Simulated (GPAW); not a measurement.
# The Cu K edge of CuPd

CuPd, cubic, space group Pm3̄m (No. 221), with a = 2.988 Å. The nearest neighbours of the Cu atom in question are eight Pd at 2.59 Å and six Cu at 2.99 Å. The Cu K edge was computed with LDA in GPAW, from dipole transitions into the empty bands. One of the 18 atoms of the repeated cell carries a core hole, and the excited electron sits in the lowest empty state. The lines are broadened by a Gaussian of 1.55 eV full width that widens to 3.5 eV at 25 eV.

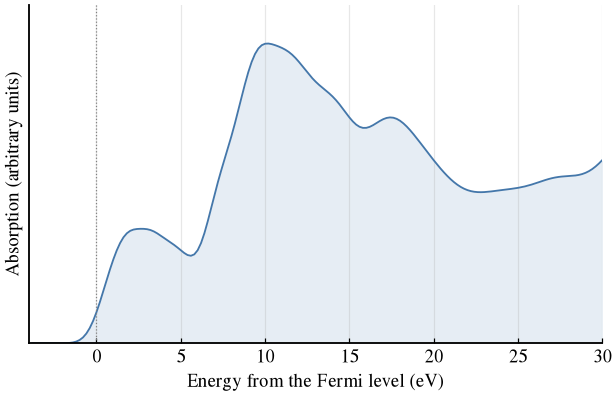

**Where does the second highest maximum lie, and how high is it beside the highest?** At 17.4 eV, with 75 % of the height.

**At what energy does the curve first reach half of its greatest height?** At about 7.0 eV.

**Which states does this edge probe?** Since the electron starts in a 1s level, only empty states of p character at the Cu atom show.

**At what energy does the absorption peak in the range shown?** 10.1 eV above the Fermi level.

Only 6.7 Å part a hole from its images, so a larger cell could change the shape somewhat.

Measured cost of the runs behind these results (GPAW, LDA, CuPd, cutoff 430 eV), all on 4 MPI ranks of Arm Neoverse V2, shared host:

| run | atoms | k-mesh | spectrum's k-mesh | empty bands | core hole | wall time |
| --- | --- | --- | --- | --- | --- | --- |
| SCF | 2 | 8×8×8 | – | – | – | 5.3 s |
| core-level spectrum | 18 | 4×4×4 | 5×5×5 | 190 | XCH | 7 min |
